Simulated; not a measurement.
# CH₇AlOSi: Born-Oppenheimer dynamics

Aim: follow CH₇AlOSi for 50 steps at constant energy (1500 K) and see how far bonds stretch and how energy moves between motion and potential.

Method: revPBE/def2-SVP; program: unnamed code, Gaussian basis.

### Step 1. The geometry

An earlier PBE0-D4 in a triple-zeta def2 set relaxation fixed the geometry.

SMILES `[CH3][Al]([OH])[SiH3]`, 11 atoms, charge 0, spin multiplicity 1.

Atoms are counted from 1 here; the program's logs count them from 0.

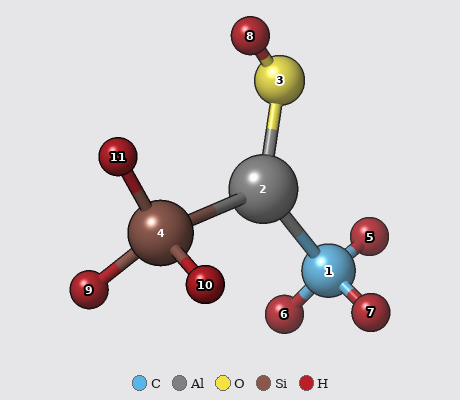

The geometry (carbon blue, aluminium grey, oxygen yellow, silicon brown, hydrogen red); atoms are numbered from 1 in the order of the file.

Coordinates:

```mol
CH7AlOSi
  3D, bonds by distance, orders not assigned

 11 10  0  0  0  0  0  0  0  0999 V2000
    0.1437    1.9541    0.5092 C   0  0
    0.4103    0.0313    0.4236 Al  0  0
    1.5664   -0.6372    1.4787 O   0  0
   -0.8065   -1.4695   -1.1011 Si  0  0
    0.7818    2.4155    1.2667 H   0  0
   -0.8970    2.1988    0.7450 H   0  0
    0.3636    2.4260   -0.4540 H   0  0
    1.7641   -1.5719    1.5069 H   0  0
   -2.2827   -1.3794   -0.8991 H   0  0
   -0.5514   -1.1227   -2.5305 H   0  0
   -0.4269   -2.9018   -0.9247 H   0  0
  1  2  8  0
  2  3  8  0
  2  4  8  0
  1  5  8  0
  1  6  8  0
  1  7  8  0
  3  8  8  0
  4  9  8  0
  4 10  8  0
  4 11  8  0
M  END
```

### Step 2. Dynamics

The input, in.yaml:

```yaml
crystal:
  periodic: [false, false, false]
  atoms:
    - {symbol: C, position_ang: [0.143710, 1.954104, 0.509202]}
    - {symbol: Al, position_ang: [0.410335, 0.031327, 0.423579]}
    - {symbol: O, position_ang: [1.566356, -0.637221, 1.478736]}
    - {symbol: Si, position_ang: [-0.806484, -1.469544, -1.101117]}
    - {symbol: H, position_ang: [0.781814, 2.415466, 1.266708]}
    - {symbol: H, position_ang: [-0.897026, 2.198780, 0.744957]}
    - {symbol: H, position_ang: [0.363636, 2.425990, -0.453998]}
    - {symbol: H, position_ang: [1.764066, -1.571940, 1.506913]}
    - {symbol: H, position_ang: [-2.282724, -1.379394, -0.899147]}
    - {symbol: H, position_ang: [-0.551436, -1.122690, -2.530516]}
    - {symbol: H, position_ang: [-0.426945, -2.901779, -0.924718]}
basis:
  gaussian: {orbitals: def2-SVP}
hamiltonian: {xc: {name: revPBE}}
md: {timestep: 2 fs, n_steps: 50, ensemble: nve, temperature: 1500, initial_velocities: maxwell_boltzmann, seed: 980}
```

Run with:

```console
> dft run in.yaml --threads 2 --pin off --events-out ev --progress --plain --max-ram 4352MiB
```

Standard output:

```text
Functional definition: revPBE
  name "revPBE"
  cite "Zhang & Yang, Phys. Rev. Lett. 80, 890 (1998) doi:10.1103/PhysRevLett.80.890"
  cite "Perdew, Burke & Ernzerhof, Phys. Rev. Lett. 77, 3865 (1996) doi:10.1103/PhysRevLett.77.3865"
  parameter kappa = 1.245
  parameter beta = 0.06672455060314922
  exchange = pbe_x(kappa = kappa, mu = beta*pi^2/3)
  correlation = pbe_c(beta = beta)
1096 factors; their error is unknown
mean field evaluation 1: about -17649.5890 eV, gradient 7.9e1 eV
mean field evaluation 2: about -17571.7205 eV, gradient 1.8e2 eV
mean field evaluation 4: about -17662.5050 eV, gradient 1.6e1 eV
mean field evaluation 8: about -17663.0815 eV, gradient 2.7e-1 eV
mean field evaluation 16: about -17663.0184 eV, gradient 9.1e-5 eV
mean field -17663.01836688 eV, -649.1039525590 hartree, gradient 1.9e-5 eV, S^2 0.000000; 0 other end points of the search recorded, 0 dependent functions left out
the calculation of the forces begins
reference -17663.01841735 eV, -649.1039544137 hartree; 24, 24 occupied and 75, 75 virtual orbitals, 1096 factors
md step     0: t =     0.00 fs  T =  1500.0 K  F+E_penalty+E_count = -17663.01836688 eV  E_kin = 1.745010 eV  conserved = -17661.27335690 eV  (26 SCF iters)
these checks for a lower state are left out or cut short: starts, cluster_reference, orbital_swaps, neighbouring_geometries, increment
1096 factors; their error is unknown
mean field -17662.39370952 eV, -649.0809968243 hartree, gradient 1.0e-5 eV, S^2 0.000000; 0 other end points of the search recorded, 0 dependent functions left out
the calculation of the forces begins
reference -17662.39376090 eV, -649.0809987124 hartree; 24, 24 occupied and 75, 75 virtual orbitals, 1096 factors
md step     1: t =     2.00 fs  T =  1154.4 K  F+E_penalty+E_count = -17662.39370952 eV  E_kin = 1.342965 eV  conserved = -17661.05074483 eV  (27 SCF iters)
these checks for a lower state are left out or cut short: starts, cluster_reference, orbital_swaps, neighbouring_geometries, increment
1096 factors; their error is unknown
mean field evaluation 32: about -17662.3578 eV, gradient 1.0e-5 eV
mean field -17662.35775450 eV, -649.0796755017 hartree, gradient 1.0e-5 eV, S^2 0.000000; 0 other end points of the search recorded, 0 dependent functions left out
the calculation of the forces begins
reference -17662.35780551 eV, -649.0796773763 hartree; 24, 24 occupied and 75, 75 virtual orbitals, 1096 factors
md step     2: t =     4.00 fs  T =  1051.6 K  F+E_penalty+E_count = -17662.35775450 eV  E_kin = 1.223406 eV  conserved = -17661.13434850 eV  (28 SCF iters)
[... from here on, the SCF cycles and remarks between the steps are left out ...]
md step     3: t =     6.00 fs  T =   801.4 K  F+E_penalty+E_count = -17662.05935905 eV  E_kin = 0.932304 eV  conserved = -17661.12705482 eV  (29 SCF iters)
md step     4: t =     8.00 fs  T =   717.3 K  F+E_penalty+E_count = -17662.06419888 eV  E_kin = 0.834412 eV  conserved = -17661.22978682 eV  (27 SCF iters)
md step     5: t =    10.00 fs  T =   780.4 K  F+E_penalty+E_count = -17662.15668260 eV  E_kin = 0.907922 eV  conserved = -17661.24876021 eV  (28 SCF iters)
md step     6: t =    12.00 fs  T =   721.0 K  F+E_penalty+E_count = -17662.02399258 eV  E_kin = 0.838805 eV  conserved = -17661.18518762 eV  (29 SCF iters)
md step     7: t =    14.00 fs  T =   712.2 K  F+E_penalty+E_count = -17662.03464360 eV  E_kin = 0.828563 eV  conserved = -17661.20608028 eV  (28 SCF iters)
md step     8: t =    16.00 fs  T =   835.6 K  F+E_penalty+E_count = -17662.27271108 eV  E_kin = 0.972083 eV  conserved = -17661.30062826 eV  (28 SCF iters)
md step     9: t =    18.00 fs  T =   727.2 K  F+E_penalty+E_count = -17662.07390019 eV  E_kin = 0.845967 eV  conserved = -17661.22793347 eV  (27 SCF iters)
md step    10: t =    20.00 fs  T =   853.7 K  F+E_penalty+E_count = -17662.30443454 eV  E_kin = 0.993149 eV  conserved = -17661.31128591 eV  (30 SCF iters)
md step    11: t =    22.00 fs  T =   701.9 K  F+E_penalty+E_count = -17661.99975305 eV  E_kin = 0.816505 eV  conserved = -17661.18324828 eV  (28 SCF iters)
md step    12: t =    24.00 fs  T =   801.5 K  F+E_penalty+E_count = -17662.25276194 eV  E_kin = 0.932425 eV  conserved = -17661.32033657 eV  (30 SCF iters)
md step    13: t =    26.00 fs  T =   731.3 K  F+E_penalty+E_count = -17662.11629799 eV  E_kin = 0.850718 eV  conserved = -17661.26557983 eV  (30 SCF iters)
md step    14: t =    28.00 fs  T =   594.9 K  F+E_penalty+E_count = -17661.97084673 eV  E_kin = 0.692093 eV  conserved = -17661.27875378 eV  (29 SCF iters)
md step    15: t =    30.00 fs  T =   608.2 K  F+E_penalty+E_count = -17661.90236580 eV  E_kin = 0.707558 eV  conserved = -17661.19480768 eV  (29 SCF iters)
md step    16: t =    32.00 fs  T =   743.7 K  F+E_penalty+E_count = -17662.15300492 eV  E_kin = 0.865184 eV  conserved = -17661.28782135 eV  (29 SCF iters)
md step    17: t =    34.00 fs  T =   664.6 K  F+E_penalty+E_count = -17661.97503731 eV  E_kin = 0.773202 eV  conserved = -17661.20183510 eV  (30 SCF iters)
md step    18: t =    36.00 fs  T =   848.6 K  F+E_penalty+E_count = -17662.27566544 eV  E_kin = 0.987178 eV  conserved = -17661.28848697 eV  (28 SCF iters)
md step    19: t =    38.00 fs  T =   722.9 K  F+E_penalty+E_count = -17661.95079870 eV  E_kin = 0.840973 eV  conserved = -17661.10982570 eV  (28 SCF iters)
md step    20: t =    40.00 fs  T =   988.2 K  F+E_penalty+E_count = -17662.31368151 eV  E_kin = 1.149635 eV  conserved = -17661.16404643 eV  (28 SCF iters)
md step    21: t =    42.00 fs  T =  1021.8 K  F+E_penalty+E_count = -17662.37997669 eV  E_kin = 1.188727 eV  conserved = -17661.19124952 eV  (29 SCF iters)
md step    22: t =    44.00 fs  T =   969.6 K  F+E_penalty+E_count = -17662.26490418 eV  E_kin = 1.127917 eV  conserved = -17661.13698747 eV  (29 SCF iters)
md step    23: t =    46.00 fs  T =  1010.1 K  F+E_penalty+E_count = -17662.13527304 eV  E_kin = 1.175090 eV  conserved = -17660.96018278 eV  (29 SCF iters)
md step    24: t =    48.00 fs  T =   976.0 K  F+E_penalty+E_count = -17661.99158563 eV  E_kin = 1.135434 eV  conserved = -17660.85615141 eV  (36 SCF iters)
md step    25: t =    50.00 fs  T =   692.6 K  F+E_penalty+E_count = -17661.60228617 eV  E_kin = 0.805726 eV  conserved = -17660.79656047 eV  (30 SCF iters)
md step    26: t =    52.00 fs  T =  1013.5 K  F+E_penalty+E_count = -17662.19325356 eV  E_kin = 1.179050 eV  conserved = -17661.01420377 eV  (28 SCF iters)
md step    27: t =    54.00 fs  T =   681.4 K  F+E_penalty+E_count = -17660.84504707 eV  E_kin = 0.792681 eV  conserved = -17660.05236614 eV  (35 SCF iters)
md step    28: t =    56.00 fs  T =  1802.7 K  F+E_penalty+E_count = -17661.29427304 eV  E_kin = 2.097149 eV  conserved = -17659.19712419 eV  (34 SCF iters)
md step    29: t =    58.00 fs  T =   838.7 K  F+E_penalty+E_count = -17660.09834935 eV  E_kin = 0.975678 eV  conserved = -17659.12267143 eV  (29 SCF iters)
md step    30: t =    60.00 fs  T =   931.2 K  F+E_penalty+E_count = -17660.16487486 eV  E_kin = 1.083318 eV  conserved = -17659.08155704 eV  (30 SCF iters)
md step    31: t =    62.00 fs  T =  2236.4 K  F+E_penalty+E_count = -17661.91412141 eV  E_kin = 2.601710 eV  conserved = -17659.31241137 eV  (29 SCF iters)
md step    32: t =    64.00 fs  T =  3468.4 K  F+E_penalty+E_count = -17657.20630762 eV  E_kin = 4.034931 eV  conserved = -17653.17137699 eV  (33 SCF iters)
md step    33: t =    66.00 fs  T = 22046.3 K  F+E_penalty+E_count = -17657.00550972 eV  E_kin = 25.647337 eV  conserved = -17631.35817302 eV  (47 SCF iters)
md step    34: t =    68.00 fs  T = 20363.9 K  F+E_penalty+E_count = -17655.56665163 eV  E_kin = 23.690098 eV  conserved = -17631.87655383 eV  (46 SCF iters)
md step    35: t =    70.00 fs  T = 20120.0 K  F+E_penalty+E_count = -17655.29223826 eV  E_kin = 23.406370 eV  conserved = -17631.88586840 eV  (177 SCF iters)
md step    36: t =    72.00 fs  T = 20410.3 K  F+E_penalty+E_count = -17655.70030528 eV  E_kin = 23.744164 eV  conserved = -17631.95614149 eV  (86 SCF iters)
md step    37: t =    74.00 fs  T = 20482.1 K  F+E_penalty+E_count = -17655.80242965 eV  E_kin = 23.827696 eV  conserved = -17631.97473408 eV  (82 SCF iters)
md step    38: t =    76.00 fs  T = 20516.5 K  F+E_penalty+E_count = -17655.75971686 eV  E_kin = 23.867643 eV  conserved = -17631.89207366 eV  (80 SCF iters)
md step    39: t =    78.00 fs  T = 20773.8 K  F+E_penalty+E_count = -17656.12411787 eV  E_kin = 24.167047 eV  conserved = -17631.95707137 eV  (66 SCF iters)
md step    40: t =    80.00 fs  T = 20614.5 K  F+E_penalty+E_count = -17655.87730745 eV  E_kin = 23.981665 eV  conserved = -17631.89564214 eV  (42 SCF iters)
md step    41: t =    82.00 fs  T = 20539.4 K  F+E_penalty+E_count = -17655.80441420 eV  E_kin = 23.894282 eV  conserved = -17631.91013201 eV  (42 SCF iters)
md step    42: t =    84.00 fs  T = 20455.1 K  F+E_penalty+E_count = -17655.74601504 eV  E_kin = 23.796212 eV  conserved = -17631.94980322 eV  (40 SCF iters)
md step    43: t =    86.00 fs  T = 20237.9 K  F+E_penalty+E_count = -17655.36360671 eV  E_kin = 23.543561 eV  conserved = -17631.82004544 eV  (34 SCF iters)
md step    44: t =    88.00 fs  T = 20314.6 K  F+E_penalty+E_count = -17655.61012262 eV  E_kin = 23.632789 eV  conserved = -17631.97733348 eV  (34 SCF iters)
md step    45: t =    90.00 fs  T = 19973.8 K  F+E_penalty+E_count = -17655.10994658 eV  E_kin = 23.236321 eV  conserved = -17631.87362581 eV  (34 SCF iters)
md step    46: t =    92.00 fs  T = 19830.5 K  F+E_penalty+E_count = -17654.95705777 eV  E_kin = 23.069652 eV  conserved = -17631.88740582 eV  (34 SCF iters)
md step    47: t =    94.00 fs  T = 19883.9 K  F+E_penalty+E_count = -17655.07138404 eV  E_kin = 23.131790 eV  conserved = -17631.93959419 eV  (34 SCF iters)
md step    48: t =    96.00 fs  T = 19715.6 K  F+E_penalty+E_count = -17654.78851164 eV  E_kin = 22.935901 eV  conserved = -17631.85261030 eV  (35 SCF iters)
md step    49: t =    98.00 fs  T = 19762.5 K  F+E_penalty+E_count = -17654.97251320 eV  E_kin = 22.990538 eV  conserved = -17631.98197475 eV  (33 SCF iters)
these checks for a lower state are left out or cut short: starts, cluster_reference, orbital_swaps, neighbouring_geometries, increment
1096 factors; their error is unknown
mean field evaluation 480: about -17654.7164 eV, gradient 5.8e0 eV
mean field -17654.78044468 eV, -648.8012145021 hartree, gradient 6.4e-6 eV, S^2 0.000000; 0 other end points of the search recorded, 0 dependent functions left out
the calculation of the forces begins
reference -17654.78052078 eV, -648.8012172985 hartree; 24, 24 occupied and 75, 75 virtual orbitals, 1096 factors
1096 factors; their error is unknown
mean field evaluation 512: about -17631.9567 eV, gradient 5.0e1 eV
mean field -17654.78044468 eV, -648.8012145021 hartree, gradient 7.0e-6 eV, S^2 0.000000; 3 other end points of the search recorded, 0 dependent functions left out
the calculation of the forces begins
reference -17654.78052078 eV, -648.8012172985 hartree; 24, 24 occupied and 75, 75 virtual orbitals, 1096 factors
md step    50: t =   100.00 fs  T = 19678.4 K  F+E_penalty+E_count = -17654.78044468 eV  E_kin = 22.892724 eV  conserved = -17631.88772023 eV  (137 SCF iters)
Total energy: -17654.78052078 eV, -648.8012172985 hartree
Atom 0 at    -0.225793     2.061315     0.535748 Å, force    -4.019803    -2.508232     0.008594 eV/Å
Atom 1 at     0.571081    -0.152339     0.568335 Å, force    -0.021971     2.401186    -0.072500 eV/Å
Atom 2 at     1.788507     0.768491     1.363501 Å, force    -0.640436    -1.392746    -0.453595 eV/Å
Atom 3 at    -0.862925    -1.329021    -1.207943 Å, force     0.949122    -0.389799     0.659548 eV/Å
Atom 4 at     0.477560     2.445537    -0.110953 Å, force     2.157241     1.501796    -1.429694 eV/Å
Atom 5 at    -0.316630     2.367730     1.579778 Å, force     0.090161     0.369558     0.088560 eV/Å
Atom 6 at    -1.255875     1.875224    -0.057458 Å, force     1.798606     0.330682     1.372724 eV/Å
Atom 7 at     0.755627   -24.369355     2.110447 Å, force    -0.000069     0.000425    -0.000076 eV/Å
Atom 8 at    -0.358209    -0.957579    -2.659873 Å, force    -0.585541    -0.263666     1.063483 eV/Å
Atom 9 at     0.018002    -2.525914    -0.656095 Å, force    -1.093377     0.045516    -0.849199 eV/Å
Atom 10 at    -2.422359    -1.359213    -0.881299 Å, force     1.366066    -0.094720    -0.387847 eV/Å
Dipole moment:    -0.688409     2.491269    -0.613902 e Å
```

Wall time 76 s (2 threads of Intel Xeon Platinum 8488C, shared host).

### Step 3. The trajectory

Every 4 steps, with energies from the start:

| time (fs) | T (K) | potential (meV) | conserved (meV) | O3–H8 (Å) |
| --- | --- | --- | --- | --- |
| 0.0 | 1500 | 0.0 | 0.00 | 0.956 |
| 8.0 | 717 | 954.2 | 43.57 | 0.955 |
| 16.0 | 836 | 745.7 | -27.27 | 0.978 |
| 24.0 | 802 | 765.6 | -46.98 | 0.998 |
| 32.0 | 744 | 865.4 | -14.46 | 1.014 |
| 40.0 | 988 | 704.7 | 109.31 | 1.033 |
| 48.0 | 976 | 1026.8 | 417.21 | 1.078 |
| 56.0 | 1803 | 1724.1 | 2076.23 | 1.235 |
| 64.0 | 3468 | 5812.1 | 8101.98 | 0.675 |
| 72.0 | 20410 | 7318.1 | 29317.22 | 6.256 |
| 80.0 | 20614 | 7141.1 | 29377.71 | 11.699 |
| 88.0 | 20315 | 7408.2 | 29296.02 | 17.121 |
| 96.0 | 19716 | 8229.9 | 29420.75 | 22.501 |

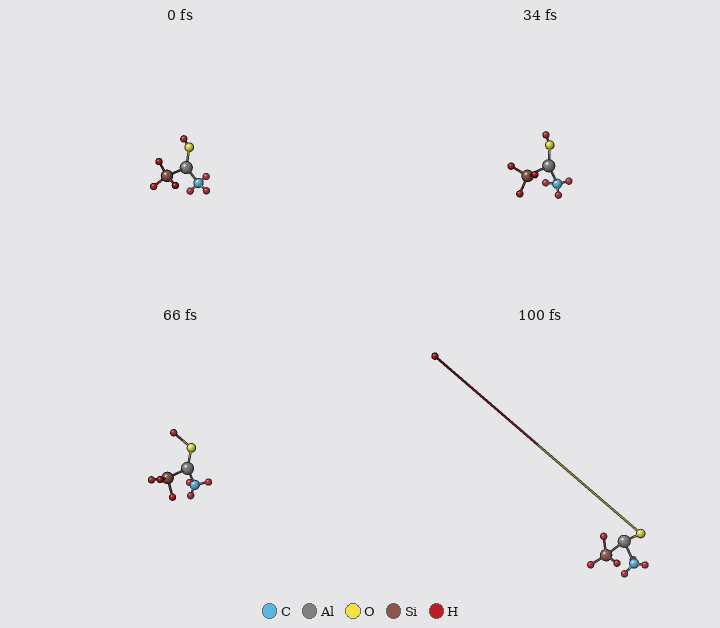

Four frames; sticks are those of the first frame.

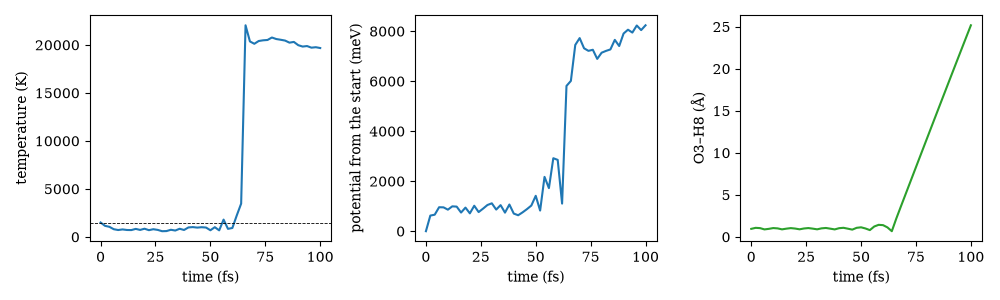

Temperature (the set value dashed), potential energy and the bond that swings most.

Positions (Å) and forces (eV/Å) at 100.0 fs:

```xyz
11

C    -0.226    2.061    0.536   -4.020   -2.508    0.009
Al    0.571   -0.152    0.568   -0.022    2.401   -0.072
O     1.789    0.768    1.364   -0.640   -1.393   -0.454
Si   -0.863   -1.329   -1.208    0.949   -0.390    0.660
H     0.478    2.446   -0.111    2.157    1.502   -1.430
H    -0.317    2.368    1.580    0.090    0.370    0.089
H    -1.256    1.875   -0.057    1.799    0.331    1.373
H     0.756  -24.369    2.110    0.000    0.000    0.000
H    -0.358   -0.958   -2.660   -0.586   -0.264    1.063
H     0.018   -2.526   -0.656   -1.093    0.046   -0.849
H    -2.422   -1.359   -0.881    1.366   -0.095   -0.388
```

### Step 4. What came out

```
                              quantity                              value
                                length                 50 steps of 2.0 fs
     temperature, first and last frame                      1500, 19678 K
              temperature, second half  mean 14515 K, from 681 to 22046 K
                swing of the potential                           8238 meV
largest change of the conserved energy                       29915.18 meV
                        range of O3–H8                  0.675 to 25.170 Å
```

What this shows: The temperature runs up to 22046 K and the conserved energy jumps: the integration has broken down, and the late frames are no physics. The conserved energy moves by 29915.18 meV, 363.1 % of the potential's swing: the step is long for the fastest motion. O3–H8 swings most, by 24.49 Å; the bond is broken. A run of 100 fs gives no averages.
